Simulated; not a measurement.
# Charge state −1 of K_i (8-fold void) in KCl (Fm-3m)

One charge state (−1) of a self-interstitial in KCl (Fm-3m), run in a cell of 54 host atoms with 1 K put in.

Main program and level: unnamed code; plane-wave PAW DFT, PBEsol; relaxation and single points of a defect supercell at fixed charge in a uniform background.

### 1. The structure

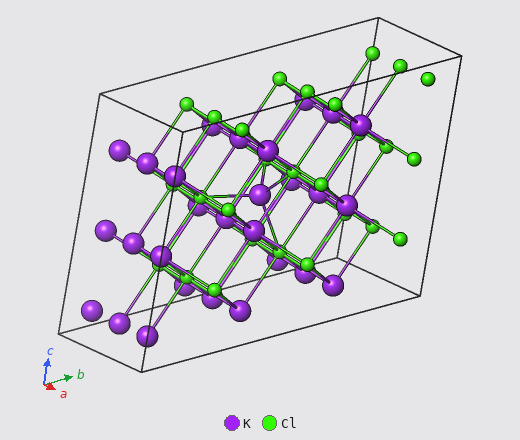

The cell as given, slightly off an axis (potassium purple, chlorine green). Bonds to atoms that aren't drawn are left out.

The cell holds 55 atoms: 28 K and 27 Cl. Its edges and angles: a = 13.243 Å, b = 13.243 Å, c = 13.243 Å, α = 60.0°, β = 60.0°, γ = 60.0°. It derives from KCl (space group Fm-3m). Nearest the centre at fractional (0.750, 0.083, 0.750): K55 at 0.00 Å, Cl54 at 2.70 Å, K41 at 2.70 Å, K5 at 2.70 Å, Cl40 at 2.70 Å, K37 at 2.70 Å, Cl24 at 2.70 Å, Cl42 at 2.70 Å. The cell carries charge −1.

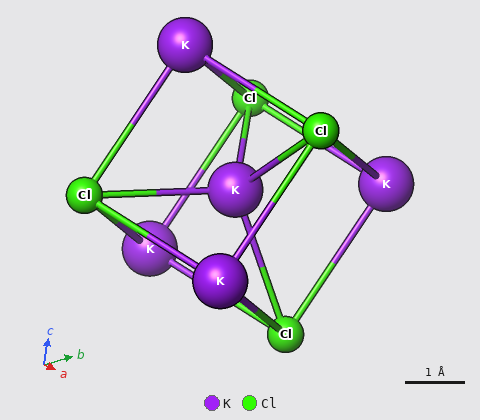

The atoms within 5 Å of the centre.

Coordinates:

```xyz
55
Lattice="0.0000 9.3644 9.3644 9.3644 0.0000 9.3644 9.3644 9.3644 0.0000" Properties=species:S:1:pos:R:3 pbc="T T T"
K     0.0000    0.0000    0.0000
Cl    3.1215    3.1215    3.1215
K     3.1215    3.1215    0.0000
Cl    6.2430    6.2430    3.1215
K     6.2430    6.2430    0.0000
Cl    9.3644    9.3644    3.1215
K     3.1215    0.0000    3.1215
Cl    6.2430    3.1215    6.2430
K     6.2430    3.1215    3.1215
Cl    9.3644    6.2430    6.2430
K     9.3644    6.2430    3.1215
Cl   12.4859    9.3644    6.2430
K     6.2430    0.0000    6.2430
Cl    9.3644    3.1215    9.3644
K     9.3644    3.1215    6.2430
Cl   12.4859    6.2430    9.3644
K    12.4859    6.2430    6.2430
Cl   15.6074    9.3644    9.3644
K     0.0000    3.1215    3.1215
Cl    3.1215    6.2430    6.2430
K     3.1215    6.2430    3.1215
Cl    6.2430    9.3644    6.2430
K     6.2430    9.3644    3.1215
Cl    9.3644   12.4859    6.2430
K     3.1215    3.1215    6.2430
Cl    6.2430    6.2430    9.3644
K     6.2430    6.2430    6.2430
Cl    9.3644    9.3644    9.3644
K     9.3644    9.3644    6.2430
Cl   12.4859   12.4859    9.3644
K     6.2430    3.1215    9.3644
Cl    9.3644    6.2430   12.4859
K     9.3644    6.2430    9.3644
Cl   12.4859    9.3644   12.4859
K    12.4859    9.3644    9.3644
Cl   15.6074   12.4859   12.4859
K     0.0000    6.2430    6.2430
Cl    3.1215    9.3644    9.3644
K     3.1215    9.3644    6.2430
Cl    6.2430   12.4859    9.3644
K     6.2430   12.4859    6.2430
Cl    9.3644   15.6074    9.3644
K     3.1215    6.2430    9.3644
Cl    6.2430    9.3644   12.4859
K     6.2430    9.3644    9.3644
Cl    9.3644   12.4859   12.4859
K     9.3644   12.4859    9.3644
Cl   12.4859   15.6074   12.4859
K     6.2430    6.2430   12.4859
Cl    9.3644    9.3644   15.6074
K     9.3644    9.3644   12.4859
Cl   12.4859   12.4859   15.6074
K    12.4859   12.4859   12.4859
Cl   15.6074   15.6074   15.6074
K     7.8037   14.0467    7.8037
```

Screening for the image-charge correction: ε∞ = 2.38, ε0 = 5.25, from a response run on this crystal (DFPT, PBEsol) at that run's own cell.

The cell's shortest repeat is 13.2 Å.

### 2. Relaxation, PBEsol

Random displacements of about 0.05 Å break the site symmetry at the start, so that the relaxation can reach a distorted minimum if there is one. Forces are taken at one point at (¼, ¼, ¼). The cell holds 1 electron more than the neutral one, with a uniform background that keeps it neutral on the whole.

The input, qm1.relax/input.yaml:

```yaml
crystal:
  lattice:
    - [0.0, 3.12148172, 3.12148172]
    - [3.12148172, 0.0, 3.12148172]
    - [3.12148172, 3.12148172, 0.0]
  atoms:
    - { symbol: K, position: [0.0, 0.0, 0.0] }
    - { symbol: Cl, position: [0.5, 0.5, 0.5] }
  supercell: [3, 3, 3]
  defects: [{ interstitial: { symbol: K, position: [0.75, 0.083333, 0.75] } }]
total_charge: -1
basis:
  ecutwfc: 420
  xc_grid: 2
hamiltonian:
  xc: pbesol
kpoints:
  mp_grid: { grid: [1, 1, 1], shift: [0.25, 0.25, 0.25] }
scf:
  occupations: { method: fixed }
  max_iter: 60
output:
  forces: true
  charged_corrections: { epsilon: 2.38, static_epsilon: 5.25 }
relax:
  f_tol: 0.02
  max_steps: 80
  random_displacement: { amplitude: 0.05, seed: 62 }
checkpoint:
  write: "../qm1.relax.run"
  compress: false
  write_wavefunctions: true
  write_every: 100000
```

The run is started by

```bash
$ dft run input.yaml --threads 4 --pin off --max-ram 14131MiB --backend cpu --events-out ev --progress --plain --runs-dir out
```

Numbers of over 12 decimals in the logs are rounded to 6 here.

Log:

```text
[... repeated set-up lines and file paths are left out, and long positions are rounded to six places ...]
Engine: dft, aarch64-unknown-linux-gnu
Pseudopotentials: kind: paw
Pseudopotential: K, paw, valence charge 9, recommended cutoff 420 eV (normal), K.paw
Pseudopotential: Cl, paw, valence charge 7, recommended cutoff 420 eV (normal), Cl.paw
Functional definition: PBEsol
  exchange = pbesol_x
  correlation = pbesol_c
Crystal: 55 atoms, lattice volume = 1642.389 Å³
Basis set: ecut = 420 eV, 32143 PW (Γ), exchange–correlation on 180×180×180 points (8 copies of the dense FFT grid, shifted against one another)
Bands: 276, of which v1, the nominal top of the filled ones, is band 221 counted from 1 (220 counted from 0)
Symmetry: 1 space group operations
k-points: 1
Non-local potential: K, projectors of the file, l = 0: 3, l = 1: 2, l = 2: 2
Non-local potential: Cl, projectors of the file, l = 0: 2, l = 1: 2, l = 2: 2
PAW form: soft (Blöchl's): semilocal exchange-correlation on the pseudo side does not see the compensation charge
PAW frozen core: K, regenerated for the run's functional, and the local potential with it (the file was generated under x = pbe(κ = 0.804, μ = 0.219515), c = pbe(β = 0.066725))
PAW frozen core: Cl, regenerated for the run's functional, and the local potential with it (the file was generated under x = pbe(κ = 0.804, μ = 0.219515), c = pbe(β = 0.066725))
PAW one-centre angular grid: K, 110 points (default); XC on 64 Gauss nodes
PAW one-centre angular grid: Cl, 110 points (default); XC on 64 Gauss nodes
Initial density: superposition of atomic densities (neutral atoms scaled as one to the charged cell's electrons: chi_scale 0, normalization atom), corrected by the library's trained network
Initial wavefunctions: pseudopotential atomic-orbital guess
Functional: x = pbesol(κ = 0.804, μ = 0.123457), c = pbesol(β = 0.046)
SCF iter   1: F=—  HF=-71186.197524 eV  |F-HF|=—  |Δ(HF+E_count)|=         —  Δρ=5.93e-3  dr2=9.33e-1  ethr=1.77e-3  ⟨swp⟩=9.0  Hψ=1104  notcnv=0  defer=53
preconditioner: auto → Resta (q_TF=auto, 2.192 Å⁻¹)  ε∞=2.6  [insulator: Δε(μ)=0.568 eV  Ē_g=14.168 eV  n_scr=282 (ndim 8)  ℏωp=17.9 eV  f_vac=0.078  ε∞_Penn≈2.6]
SCF iter   2: F=—  HF=-71185.956539 eV  |F-HF|=—  |Δ(HF+E_count)|=   2.41e-1  Δρ=2.23e-3  dr2=1.33e-1  ethr=2.11e-4  ⟨swp⟩=3.0  Hψ=377  notcnv=0  defer=53
SCF iter   3: F=—  HF=-71185.950100 eV  |F-HF|=—  |Δ(HF+E_count)|=   6.44e-3  Δρ=7.23e-4  dr2=1.13e-2  ethr=3.00e-5  ⟨swp⟩=5.0  Hψ=454  notcnv=0  defer=53
SCF iter   4: F=—  HF=-71185.958770 eV  |F-HF|=—  |Δ(HF+E_count)|=   8.67e-3  Δρ=1.20e-4  dr2=3.40e-4  ethr=2.57e-6  ⟨swp⟩=4.0  Hψ=316  notcnv=0  defer=53
SCF iter   5: F=—  HF=-71185.956430 eV  |F-HF|=—  |Δ(HF+E_count)|=   2.34e-3  Δρ=3.91e-5  dr2=2.54e-5  ethr=7.68e-8  ⟨swp⟩=3.0  Hψ=474  notcnv=0  defer=53
SCF iter   6: F=-71185.956491 eV  HF=-71185.956491 eV  |F-HF|=6.62e-8  |Δ(HF+E_count)|=   6.19e-5  Δρ=1.00e-5  dr2=2.63e-6  ethr=2.26e-9  ⟨swp⟩=8.0  Hψ=1080  notcnv=0
SCF 1 converged in 6 iterations: F = -71185.956491 eV  dr2 = 2.63e-6
  greatest PAW one-centre occupation: 0.987 electrons in one spin orbital (limit 2), on the K atom at site 54 (counted from 0), in its partial waves of l = 0
relax step   1: F+E_penalty+E_count = -71185.95649146 eV  Δ(F+E_penalty+E_count) = +0.000e0 eV  max|allowed force component| = 1.158e0 eV/Å  Δτ_max = 0.0000 Å  (6 SCF iters, dr2 threshold 1.00e-5 eV, accepted)
[... the SCF cycles and remarks between the steps are left out from here to the last step ...]
relax step   2: F+E_penalty+E_count = -71186.94440687 eV  Δ(F+E_penalty+E_count) = -9.879e-1 eV  max|allowed force component| = 5.114e-1 eV/Å  Δτ_max = 0.1949 Å  (5 SCF iters, dr2 threshold 8.38e-5 eV, accepted)
relax step   3: F+E_penalty+E_count = -71187.38300948 eV  Δ(F+E_penalty+E_count) = -4.386e-1 eV  max|allowed force component| = 1.418e-1 eV/Å  Δτ_max = 0.2000 Å  (5 SCF iters, dr2 threshold 1.63e-5 eV, accepted)
relax step   4: F+E_penalty+E_count = -71187.44009034 eV  Δ(F+E_penalty+E_count) = -5.708e-2 eV  max|allowed force component| = 1.101e-2 eV/Å  Δτ_max = 0.1092 Å  (6 SCF iters, dr2 threshold 1.55e-6 eV, accepted)
iter 1 solved again at ethr=4.44e-11 eV; its pass at ethr=3.10e-3 eV (dr2=1.96e-7 eV) is discarded
SCF iter   1: F=—  HF=-71187.440077 eV  |F-HF|=—  |Δ(HF+E_count)|=         —  Δρ=2.53e-6  dr2=1.96e-7  ethr=4.44e-11  ⟨swp⟩=1.0  Hψ=673  notcnv=0  defer=52
SCF iter   2: F=-71187.440090 eV  HF=-71187.440090 eV  |F-HF|=4.35e-8  |Δ(HF+E_count)|=   1.32e-5  Δρ=1.27e-6  dr2=5.13e-8  ethr=2.26e-11  ⟨swp⟩=3.0  Hψ=895  notcnv=0
SCF 5 converged in 2 iterations: F = -71187.440090 eV  dr2 = 5.13e-8
relax step   5: F+E_penalty+E_count = -71187.44009040 eV  Δ(F+E_penalty+E_count) = -6.487e-8 eV  max|allowed force component| = 1.105e-2 eV/Å  Δτ_max = 0.0000 Å  (2 SCF iters, accepted)
NSCF: frozen V_eff on 1 k-points
the band table was solved once a step of the walk had ended and its energy, with any forces and stress, was formed, with the checks that follow a solve (1308 applications of the Hamiltonian). They found nothing against the state; [...]
SCF converged after 2 iterations
Free energy (F): -71187.440090 eV
Harris-Foulkes:  -71187.440090 eV  (|F-HF|=4.35e-8)
Internal energy: -71187.440090 eV  (E = F + TS)
E sigma→0 (E₀):  -71187.440090 eV
Fermi energy:    6.232298 eV
--- Per-component energies (eV) ---
  E_band       = -3526.124332
  E_kinetic    = 11486.273454
  E_local      = -22696.275286  (includes V_loc(G=0)·N_el)
  E_nonlocal   = 1164.968194
  E_hartree    = 7581.978010
  E_xc         = -6624.802847
  E_vxc        = -7894.176007  (∫ρ·V_xc dr)
  E_paw        = -38660.249685  (= ΣΔE_a)
  E_vpaw       = -750.874651  (= ΣTr[D̂ρ^β])
  E_aug_tail   = 0.002442  (compensation charges beyond the density's cutoff)
  E_ewald      = -23444.472825
  E_core_change = 5.138451  (= ΣΔE_core)
  E_smearing   = -0.000000  (= −TS)
  E_closure    = -0.000000  (closes the sum)
  E_deformation_potential = -10.407589  (in the stress; not in F)
  Σ components = -71187.440090   (vs F -71187.440090, Δ=0.00e0)
--- Forces (eV/Å), atoms counted from 1 ---
  atom   1  K     -0.00029764    -0.00153377    -0.00016013
  atom   2  Cl     0.00009644     0.00094699    -0.00005423
  [... 2 atoms left out ...]
  atom   5  K     -0.01087298     0.01016844     0.01104873
  [... 18 atoms left out ...]
  atom  24  Cl    -0.00123753    -0.00345562    -0.00204784
  [... 11 atoms left out ...]
  atom  36  Cl    -0.00019696    -0.00044009    -0.00008651
  atom  37  K      0.00902378     0.00944284    -0.01073578
  [... 2 atoms left out ...]
  atom  40  Cl    -0.00046449    -0.00290857    -0.00238171
  atom  41  K     -0.00675127    -0.00570885    -0.00502128
  atom  42  Cl    -0.00051187     0.00195718     0.00095482
  [... 4 atoms left out ...]
  atom  47  K      0.00968760    -0.01102645     0.01011616
  [... 6 atoms left out ...]
  atom  54  Cl     0.00010099    -0.00013126    -0.00280814
  atom  55  K      0.00201194     0.00288849     0.00112205
  max |Σ_I F_I| component: 2.83e-6 eV/Å
--- Charged-cell corrections in eV (Makov–Payne, q = -1.000 e, ε = 5.250) ---
  F (periodic)     = -71187.440090  (uncorrected; the corrections below are reported, never added to it)
  E_corr1          = +0.335720  (monopole, q²α_M/2εL)
  F Makov-Payne    = -71187.104371  (F + E_corr1; no measured alignment; for a localised charge, not one spread in a band: unchecked)
  no potential alignment in this run, which stands beside a crystal: run the host's input off dft write-host-input, and read the two finished runs by dft place-levels (neither reads a slab, a wire or a sheet, whose cell leaves a vacuum)
--- Band table (eV) ---
  k-point 0: bands = ["-26.6990", "-26.3430", "-26.3353", "-26.3342", [... 268 left out ...] "9.5502", "9.5526", "9.5838", "9.7119"]
--- Relaxed structure (5 steps of the walk, 5 accepted, 0 SCFs on fresh bases) ---
  F+E_penalty+E_count = -71187.44009040 eV   max|allowed force component| = 1.105e-2 eV/Å
  atoms:
    - { symbol: K, position: [0.002147, -0.001273, 0.002432] }
    - { symbol: Cl, position: [0.166405, 0.166553, 0.166901] }
    [... 2 atoms left out ...]
    - { symbol: K, position: [0.042280, -0.014372, 0.652377] }
    [... 18 atoms left out ...]
    - { symbol: Cl, position: [0.488572, 0.170288, 0.837324] }
    [... 11 atoms left out ...]
    - { symbol: Cl, position: [0.495009, 0.828886, 0.837732] }
    - { symbol: K, position: [0.651960, -0.013796, 0.042654] }
    [... 2 atoms left out ...]
    - { symbol: Cl, position: [0.837009, 0.170136, 0.488764] }
    - { symbol: K, position: [0.651995, -0.014196, 0.652937] }
    - { symbol: Cl, position: [0.836376, 0.170889, 0.837288] }
    [... 4 atoms left out ...]
    - { symbol: K, position: [0.652078, 0.376179, 0.652670] }
    [... 6 atoms left out ...]
    - { symbol: Cl, position: [0.836633, 0.822441, 0.836540] }
    - { symbol: K, position: [0.749809, 0.083718, 0.749963] }
```

Elapsed: 71 s, on 4 threads of Arm Neoverse V2, shared host; peak memory 2.6 GiB.

The steps of the relaxation:

```
step  energy less that of the first step (eV)  largest force component (eV/Å)
   1                                   0.0000                          1.1581
   2                                  -0.9879                          0.5114
   3                                  -1.4265                          0.1418
   4                                  -1.4836                          0.0110
   5                                  -1.4836                          0.0110
```

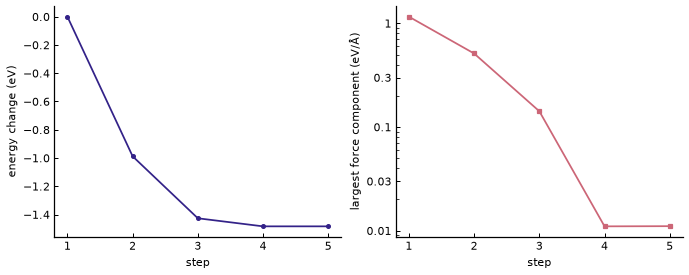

Energy and largest force along the relaxation.

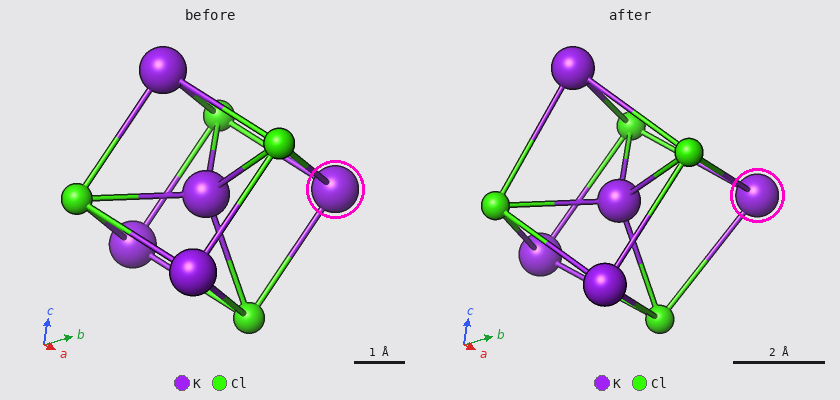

Before and after: the atoms that start within 5 Å of the centre. K47, which moves most, is ringed if it is among them.

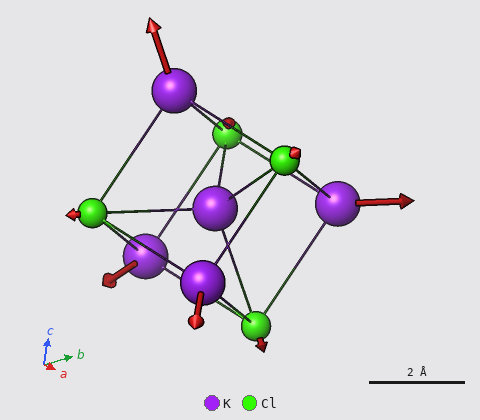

Displacements in the relaxation from the typed sites near the centre, exaggerated, the mean shift taken out; the longest in the cell stands for 0.46 Å.

The atoms that moved most (Å, from the sites as typed, ahead of the random displacement, the mean shift of all atoms taken out):

| atom | dx | dy | dz | length |
| --- | --- | --- | --- | --- |
| K47 | 0.269 | -0.265 | 0.267 | 0.462 |
| K5 | -0.270 | 0.265 | 0.264 | 0.461 |
| K37 | 0.269 | 0.265 | -0.264 | 0.461 |
| K41 | -0.263 | -0.263 | -0.268 | 0.458 |
| Cl42 | 0.075 | 0.069 | 0.071 | 0.124 |
| Cl40 | -0.074 | -0.068 | 0.070 | 0.122 |
| Cl24 | 0.070 | -0.067 | -0.070 | 0.119 |
| Cl54 | -0.074 | 0.064 | -0.068 | 0.119 |

The largest force component ends at 0.0110 eV/Å, within the tolerance of 0.02 eV/Å. The energy fell by 1.48 eV, counted from the randomly displaced start.

Neighbours of K55 at the end:

| atom | distance (Å) |
| --- | --- |
| Cl42 | 2.823 |
| Cl40 | 2.824 |
| Cl24 | 2.825 |
| Cl54 | 2.825 |
| K47 | 3.162 |
| K5 | 3.163 |
| K37 | 3.165 |
| K41 | 3.166 |

[end of part 1 of 2]

[Logs are printed without paths, hosts, clocks, repeated set-up lines and the standing remarks that a program may print on its own settings, such as how far it seeks lower states.]

[Hosts, paths, dates, database ids (printed as entryN), source tags and the programs' standing remarks are cut or masked in the printed files.]

[A defect's name tells the site on which it was built; relaxed atoms can leave that site.]

[For some hosts the program warned that the k-mesh of the response run may be too coarse for force constants and the static dielectric constant; such warnings are not shown here.]
